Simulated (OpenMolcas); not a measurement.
Multiconfigurational calculation for Ni²⁺

- system: Ni²⁺, among 6 point charges of −1 e at 1.6 Å, octahedron (Oh), whose field is part of the energies.
- method: state-averaged CASSCF, active space 8 electrons in the shell 3d, basis ANO-RCC-VDZP, DKH2 scalar Hamiltonian, spin-orbit coupling by RASSI with atomic mean-field integrals (OpenMolcas)

### Input
```
&GATEWAY
Coord
1

Ni 0.0 0.0 0.0
Basis=ANO-RCC-VDZP
Group=XYZ
NoMove
AngMom=0.0 0.0 0.0
AMFI
XField
3 Angstrom 0
1.600000 0.000000 0.000000 -1.000000
0.000000 1.600000 0.000000 -1.000000
0.000000 0.000000 1.600000 -1.000000
&SEWARD
&RASSCF
FileOrb=start.orb
Symmetry=1
Spin=3
nActEl=8 0 0
Inactive=3 6
Ras2=5 0
CIRoot=10 10 1
SDav=10
CIMx=300
Iter=120 100
PrWF=0.3
OrbListing=Nothing
MaxOrb=0
>>> COPY $Project.JobIph JOB001
&RASSCF
FileOrb=start.orb
Symmetry=1
Spin=1
nActEl=8 0 0
Inactive=3 6
Ras2=5 0
CIRoot=15 15 1
SDav=15
CIMx=300
Iter=120 100
PrWF=0.3
OrbListing=Nothing
MaxOrb=0
>>> COPY $Project.JobIph JOB002
&RASSI
NrOfJobIphs=2 10 15
1 2 3 4 5 6 7 8 9 10
1 2 3 4 5 6 7 8 9 10 11 12 13 14 15
IphNames
JOB001
JOB002
EJob
SpinOrbit
DIPRint=1.0
SOCoupling=1000.0
Subsets=2
Property=9
'ANGMOM' 1 'ANGMOM' 2 'ANGMOM' 3 'MLTPL  1' 1 'MLTPL  1' 2 'MLTPL  1' 3
'AMFI' 1 'AMFI' 2 'AMFI' 3
SOProperty=3
'ANGMOM' 1 'ANGMOM' 2 'ANGMOM' 3
```

The file start.orb holds starting orbitals from an earlier step. A driver script formed the levels outside the program, from RASSI's spin-orbit matrix and the active-space energies, averaged over the components of each term or state.

Command:
```bash
OMP_NUM_THREADS=1 MOLCAS_MEM=1689 MOLCAS_PROJECT=a pymolcas a.inp > a.log  # once for each step of the input, in one work folder
```

### Log (extracts)
```
--- SEWARD ---
Basis set label: NI.ANO-RCC...5S4P2D1F.

      Electronic valence basis set:
      ------------------
      Associated Effective Charge  28.000000 au
      Associated Actual Charge     28.000000 au
      Nuclear Model: Point charge

      Shell  nPrim  nBasis  Cartesian Spherical Contaminant
         s      21       5        X
         p      15       4        X
         d      10       2                 X
         f       6       1                 X
                  Relativistic Douglas-Kroll-Hess integrals:
                    - DKH order of Hamiltonian: 2
                    - DKH order of Properties : 0
                  Atomic mean-field integrals
--- RASSCF ---
Wave function specifications:
      -----------------------------

      Number of closed shell electrons          18
      Number of electrons in active shells       8
      Max number of holes in RAS1 space          0
      Max nr of electrons in RAS3 space          0
      Number of inactive orbitals                9
      Number of active orbitals                  5
      Number of secondary orbitals              20
      Spin quantum number                      1.0
      State symmetry                             1
Orbital specifications:
      -----------------------

      Symmetry species                           1   2
                                                ag  au
      Frozen orbitals                            0   0
      Inactive orbitals                          3   6
      Active orbitals                            5   0
      RAS1 orbitals                              0   0
      RAS2 orbitals                              5   0
      RAS3 orbitals                              0   0
      Secondary orbitals                         7  13
      Deleted orbitals                           0   0
      Number of basis functions                 15  19
      Number of CSFs                            10
      Number of root(s) required                10
      Iter CI   SX   CI       RASSCF       Energy    max ROT     max BLB   max BLB  Level Ln srch  Step   QN
          iter iter root      energy       change     param      element    value   shift minimum  type update
 Nr of preliminary CI iterations:   1
      Total energies have been shifted. Add                -1000.00 au
        1   1    6    0  -522.07524933    0.00E+00  -8.80E-02    8  15 1  3.34E-01*  0.14   0.00    SX    NO
        2   1    6    0  -522.10418045   -2.89E-02* -5.57E-02    5  11 2  2.58E-01*  0.44   0.00    SX    NO
        3   1    6    0  -522.12642596   -2.22E-02*  4.11E-02    5  11 2 -1.70E-01*  0.20   0.00    SX    NO
        4   1    6    0  -522.13279988   -6.37E-03*  3.32E-02    5  11 2  1.38E-01*  0.38   0.00    SX    NO
        5   1    6    0  -522.13905818   -6.26E-03* -1.34E-02    5  11 2 -1.08E-01*  0.24   0.57    LS   YES
        6   1    5    0  -522.14722108   -8.16E-03* -1.19E-03    5  11 2 -8.29E-03*  0.29   1.06    QN   YES
        7   1    4    0  -522.14725787   -3.68E-05* -2.38E-04    8  15 1  8.24E-04*  0.29   1.07    QN   YES
        8   1    4    0  -522.14725877   -8.98E-07*  8.78E-05    7  14 1 -2.58E-04*  0.29   1.35    QN   YES
        9   1    4    0  -522.14725887   -9.74E-08*  3.85E-06    6  12 2  4.42E-05   0.29   1.04    QN   YES
       10   1    3    0  -522.14725887   -7.33E-10  -5.36E-07    6  12 2  6.66E-06   0.29   1.13    QN   YES
      Convergence after 10 iterations
       11   1    3    0  -522.14725887   -2.18E-11  -5.36E-07    5  12 1  3.92E-07   0.29   1.13    QN   YES
      Natural orbitals and occupation numbers for root  1
      sym 1:   1.000000   2.000000   1.000000   2.000000   2.000000
      Natural orbitals and occupation numbers for root  2
      sym 1:   1.639097   1.639097   1.360903   1.360903   2.000000
      Natural orbitals and occupation numbers for root  3
      sym 1:   1.213923   2.000000   1.213923   1.786077   1.786077
::    RASSCF root number  1 Total energy:  -1522.20446102
::    RASSCF root number  2 Total energy:  -1522.17889033
::    RASSCF root number  3 Total energy:  -1522.17889033
::    RASSCF root number  4 Total energy:  -1522.17889033
::    RASSCF root number  5 Total energy:  -1522.15935701
::    RASSCF root number  6 Total energy:  -1522.15935701
::    RASSCF root number  7 Total energy:  -1522.15935701
::    RASSCF root number  8 Total energy:  -1522.08446187
::    RASSCF root number  9 Total energy:  -1522.08446187
::    RASSCF root number 10 Total energy:  -1522.08446187
--- RASSCF ---
Wave function specifications:
      -----------------------------

      Number of closed shell electrons          18
      Number of electrons in active shells       8
      Max number of holes in RAS1 space          0
      Max nr of electrons in RAS3 space          0
      Number of inactive orbitals                9
      Number of active orbitals                  5
      Number of secondary orbitals              20
      Spin quantum number                      0.0
      State symmetry                             1
Orbital specifications:
      -----------------------

      Symmetry species                           1   2
                                                ag  au
      Frozen orbitals                            0   0
      Inactive orbitals                          3   6
      Active orbitals                            5   0
      RAS1 orbitals                              0   0
      RAS2 orbitals                              5   0
      RAS3 orbitals                              0   0
      Secondary orbitals                         7  13
      Deleted orbitals                           0   0
      Number of basis functions                 15  19
      Number of CSFs                            15
      Number of root(s) required                15
      Iter CI   SX   CI       RASSCF       Energy    max ROT     max BLB   max BLB  Level Ln srch  Step   QN
          iter iter root      energy       change     param      element    value   shift minimum  type update
 Nr of preliminary CI iterations:   1
      Total energies have been shifted. Add                -1000.00 au
        1   1    3    0  -522.06286213    0.00E+00  -3.25E-03    6  13 1 -1.22E-02*  0.29   0.00    SX    NO
        2   1    5    0  -522.06294099   -7.89E-05* -1.70E-03    6  12 2 -1.04E-02*  0.28   0.00    SX    NO
        3   1    5    0  -522.06296034   -1.94E-05*  1.63E-03    6  12 2  6.42E-03*  0.29   0.00    SX    NO
        4   1    5    0  -522.06297209   -1.18E-05* -1.27E-03    6  12 2 -5.70E-03*  0.28   0.00    SX    NO
        5   1    5    0  -522.06297972   -7.63E-06*  5.72E-04    6  12 2  4.58E-03*  0.29   0.55    LS   YES
        6   1    3    0  -522.06299547   -1.58E-05*  1.10E-05    6  13 1 -4.63E-05   0.29   1.00    QN   YES
        7   1    3    0  -522.06299548   -2.64E-09  -3.67E-06    6  12 2 -1.15E-05   0.29   1.29    QN   YES
      Convergence after  7 iterations
        8   1    3    0  -522.06299548   -1.69E-10  -3.67E-06    6  13 1 -8.09E-07   0.29   1.29    QN   YES
      Natural orbitals and occupation numbers for root  1
      sym 1:   1.957388   1.861909   1.103993   1.972716   1.103993
      Natural orbitals and occupation numbers for root  2
      sym 1:   1.999433   1.903954   1.103993   1.888626   1.103993
      Natural orbitals and occupation numbers for root  3
      sym 1:   1.646098   1.562776   1.983309   1.452401   1.355416
::    RASSCF root number  1 Total energy:  -1522.11871022
::    RASSCF root number  2 Total energy:  -1522.11871022
::    RASSCF root number  3 Total energy:  -1522.09884140
::    RASSCF root number  4 Total energy:  -1522.09884140
::    RASSCF root number  5 Total energy:  -1522.09884140
::    RASSCF root number  6 Total energy:  -1522.07175102
::    RASSCF root number  7 Total energy:  -1522.06522466
::    RASSCF root number  8 Total energy:  -1522.06522466
::    RASSCF root number  9 Total energy:  -1522.06522466
::    RASSCF root number 10 Total energy:  -1522.05218747
::    RASSCF root number 11 Total energy:  -1522.05218747
::    RASSCF root number 12 Total energy:  -1522.04894976
::    RASSCF root number 13 Total energy:  -1522.04894976
::    RASSCF root number 14 Total energy:  -1522.04894976
::    RASSCF root number 15 Total energy:  -1521.89233826
--- RASSI ---
SPIN-FREE ENERGIES:
  (Shifted by EMIN (a.u.) =      -1522.2044610238)

 SF State       Relative EMIN(au)   Rel lowest level(eV)    D:o, cm**(-1)      L_eff

     1             0.0000000000        0.0000000000              0.0000         3.0
     2             0.0255706891        0.6958138990           5612.1176         3.0
     3             0.0255706891        0.6958138990           5612.1176         3.0
     4             0.0255706891        0.6958138990           5612.1176         3.0
     5             0.0451040150        1.2273427744           9899.1871         3.0
     6             0.0451040150        1.2273427744           9899.1871         3.0
     7             0.0451040150        1.2273427744           9899.1871         3.0
    11             0.0857508051        2.3333982783          18820.1263         2.4
    12             0.0857508051        2.3333982783          18820.1263         2.4
    13             0.1056196197        2.8740562675          23180.8271         2.2
    14             0.1056196197        2.8740562675          23180.8271         2.2
    15             0.1056196197        2.8740562675          23180.8271         2.2
    10             0.1199991526        3.2653432912          26336.7698         1.1
     8             0.1199991526        3.2653432912          26336.7698         1.1
     9             0.1199991526        3.2653432912          26336.7698         1.1
    16             0.1327100069        3.6112232562          29126.4798         4.0
    17             0.1392363619        3.7888144218          30558.8492         4.0
    18             0.1392363619        3.7888144218          30558.8492         4.0
    19             0.1392363619        3.7888144218          30558.8492         4.0
    20             0.1522735528        4.1435744607          33420.1819         3.8
    21             0.1522735528        4.1435744607          33420.1819         3.8
    22             0.1555112662        4.2316771311          34130.7778         3.9
    23             0.1555112662        4.2316771311          34130.7778         3.9
    24             0.1555112662        4.2316771311          34130.7778         3.9
    25             0.3121227598        8.4932929730          68503.0276         0.2
     Dipole printing threshold changed to   1.00000000E+00
Eigenvalues of complex Hamiltonian:
   -----------------------------------
  (Shifted by EMIN (a.u.) =      -1522.2044610238)

 SO State       Relative EMIN(au)   Rel lowest level(eV)    D:o, cm**(-1)     J-value

     1            -0.0008076602        0.0000000000              0.0000         2.8
     2            -0.0008076602        0.0000000000              0.0000         2.9
     3            -0.0008076602        0.0000000000              0.0000         2.7
     4             0.0235171850        0.6619127589           5338.6864         2.8
     5             0.0235171850        0.6619127589           5338.6864         3.1
     6             0.0242837373        0.6827717101           5506.9252         2.3
     7             0.0242837373        0.6827717101           5506.9252         3.1
     8             0.0242837373        0.6827717101           5506.9252         3.0
     9             0.0264842646        0.7426511073           5989.8851         2.4
    10             0.0264842646        0.7426511073           5989.8851         2.4
    11             0.0264842646        0.7426511073           5989.8851         2.4
    12             0.0270895630        0.7591221167           6122.7328         2.4
    13             0.0404726859        1.1232954435           9059.9888         3.2
    14             0.0432815973        1.1997298172           9676.4736         2.6
    15             0.0432815973        1.1997298172           9676.4736         2.8
    16             0.0432815973        1.1997298172           9676.4736         2.8
    17             0.0476732694        1.3192333027          10640.3342         2.1
    18             0.0476732694        1.3192333027          10640.3342         2.1
    19             0.0476732694        1.3192333027          10640.3342         2.2
    20             0.0479397262        1.3264839609          10698.8147         1.8
    21             0.0479397262        1.3264839609          10698.8147         2.0
    22             0.0859155831        2.3598596709          19033.5519         1.5
    23             0.0859155831        2.3598596709          19033.5519         2.1
    24             0.1043204315        2.8606811090          23072.9492         1.2
    25             0.1043204315        2.8606811089          23072.9492         1.9
    26             0.1043204315        2.8606811089          23072.9492         1.9
    27             0.1188873579        3.2570673707          26270.0200         1.1
    28             0.1188873579        3.2570673707          26270.0200         2.0
    29             0.1200321787        3.2882195311          26521.2791         1.8
    30             0.1200321787        3.2882195311          26521.2791         1.8
    31             0.1200321787        3.2882195310          26521.2791         1.1
    32             0.1214938329        3.3279931689          26842.0751         0.7
    33             0.1214938329        3.3279931689          26842.0751         0.7
    34             0.1214938329        3.3279931689          26842.0751         1.0
    35             0.1226749423        3.3601327928          27101.2987         0.2
    36             0.1328447929        3.6368685260          29333.3229         3.2
    37             0.1393321773        3.8133992469          30757.1392         3.8
    38             0.1393321773        3.8133992469          30757.1392         3.8
    39             0.1393321773        3.8133992469          30757.1392         1.6
    40             0.1524383625        4.1700367166          33633.6144         3.3
    41             0.1524383625        4.1700367166          33633.6144         2.7
Weights of the five most important spin-orbit-free states for each spin-orbit state.

 SO State  Total energy (au)           Spin-free states, spin, and weights
 -------------------------------------------------------------------------------------------------------
    1        -0.000808       1 1.0  0.9731    2 1.0  0.0104    4 1.0  0.0097    3 1.0  0.0061   15 0.0  0.0002
    2        -0.000808       1 1.0  0.9731    2 1.0  0.0098    3 1.0  0.0082    4 1.0  0.0081   15 0.0  0.0003
    3        -0.000808       1 1.0  0.9731    3 1.0  0.0118    4 1.0  0.0083    2 1.0  0.0060   13 0.0  0.0003
    4         0.023517       4 1.0  0.4524    2 1.0  0.2852    3 1.0  0.2170    6 1.0  0.0189    7 1.0  0.0171
    5         0.023517       3 1.0  0.4195    2 1.0  0.3512    4 1.0  0.1840    5 1.0  0.0216    7 1.0  0.0116
    6         0.024284       4 1.0  0.4679    2 1.0  0.3918    3 1.0  0.1138    5 1.0  0.0128    7 1.0  0.0084
    7         0.024284       4 1.0  0.4819    3 1.0  0.3278    2 1.0  0.1639    5 1.0  0.0122    6 1.0  0.0090
    8         0.024284       3 1.0  0.5320    2 1.0  0.4179    4 1.0  0.0237    7 1.0  0.0128    6 1.0  0.0122
    9         0.026484       3 1.0  0.4724    4 1.0  0.4587    1 1.0  0.0260    2 1.0  0.0226    6 1.0  0.0102
   10         0.026484       2 1.0  0.4703    4 1.0  0.4688    1 1.0  0.0260    3 1.0  0.0146    5 1.0  0.0099
   11         0.026484       3 1.0  0.4666    2 1.0  0.4608    4 1.0  0.0263    1 1.0  0.0260    7 1.0  0.0083
   12         0.027090       3 1.0  0.3333    4 1.0  0.3333    2 1.0  0.3333    1 1.0  0.0000    6 1.0  0.0000
```

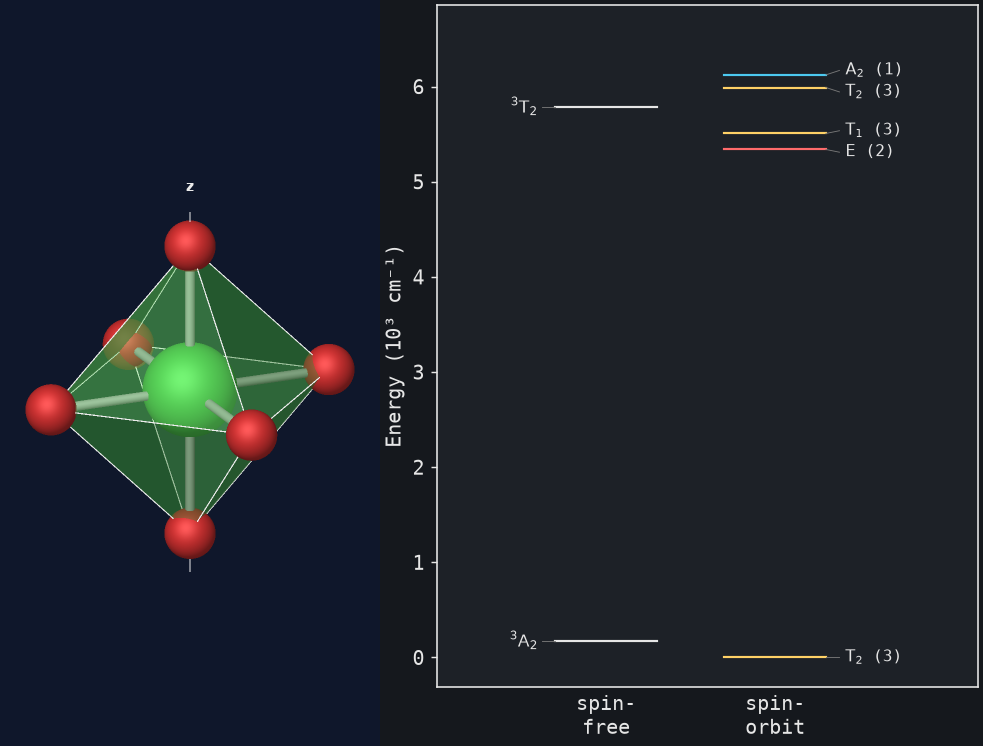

Ni²⁺ (3d⁸) among 6 point charges of −1 e at 1.6 Å, arranged as: octahedron (Oh), with its levels. Labels give the representation in O, Td, D4 or D3 as the site allows (double group for half-integer spin) where it could be assigned and, in brackets, the degeneracy; spin-free states, where drawn, share the zero of the spin-orbit levels. The ground level is T₂, 3-fold degenerate, 100 % from states of spin multiplicity 3. The next level lies at 5,340 cm⁻¹ (E). The lowest spin-free state is ³A₂, from the free-ion F term; of the same spin there follows at 5,610 cm⁻¹ (³T₂) above it.

### Results in brief

| quantity | value |
| --- | --- |
| outcome | converged |
| energy of the lowest spin-free term | −1522.20446 hartree |
| energy of the lowest spin-orbit level | −1522.20527 hartree |
| largest spread among components of a term | 0.0 cm⁻¹ |
| hardware | 1 CPU thread, shared host |
| wall time | 4.7 s |

### Notes

Without dynamic correlation the splittings between terms come out too large, often by 20 to 50 %. Limits: point charges lack covalency, field too small at true ligand charges.
